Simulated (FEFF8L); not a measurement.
# Fine structure above the S K edge of Co₃S₄

Linnaeite (Co₃S₄), cubic, space group Fd3̄m (No. 227), a = 9.401 Å. The EXAFS of the S atoms was computed with FEFF from the structure: scattering paths within 5 Å, amplitude factor 1. Left: the oscillations, weighted by k². Right: the size of their Fourier transform over k from 3 to 11.5 1/Å. Ticks at the foot mark the neighbours' distances.

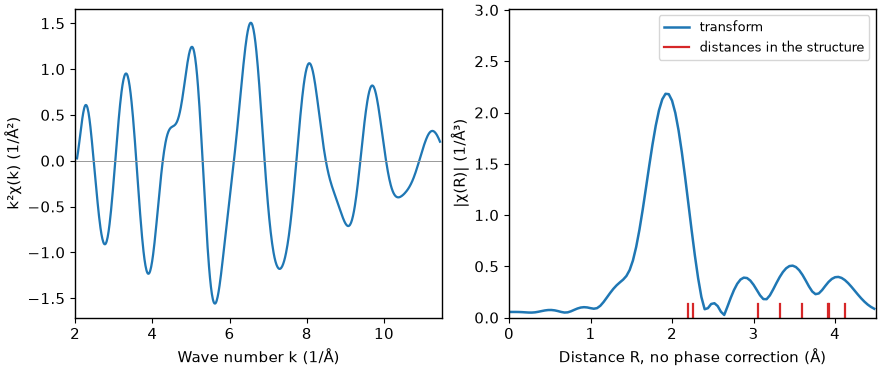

The transform's highest peak stands at 1.94 Å, 0.31 Å short of the nearest shell (one Co at 2.20 Å and three Co at 2.26 Å): without a phase correction peaks appear at too small a distance. Farther out follow three S at 3.06 Å, six S at 3.33 Å and three S at 3.59 Å. The damping is that of 300 K in a Debye model with an assumed Debye temperature of 400 K. As all pairs share one Debye temperature, stiff bonds come out too soft and soft ones too stiff.

Measured cost: 3.7 s on 1 thread of Arm Neoverse V2, shared host (FEFF8L, EXAFS paths, Co3S4, core hole full).
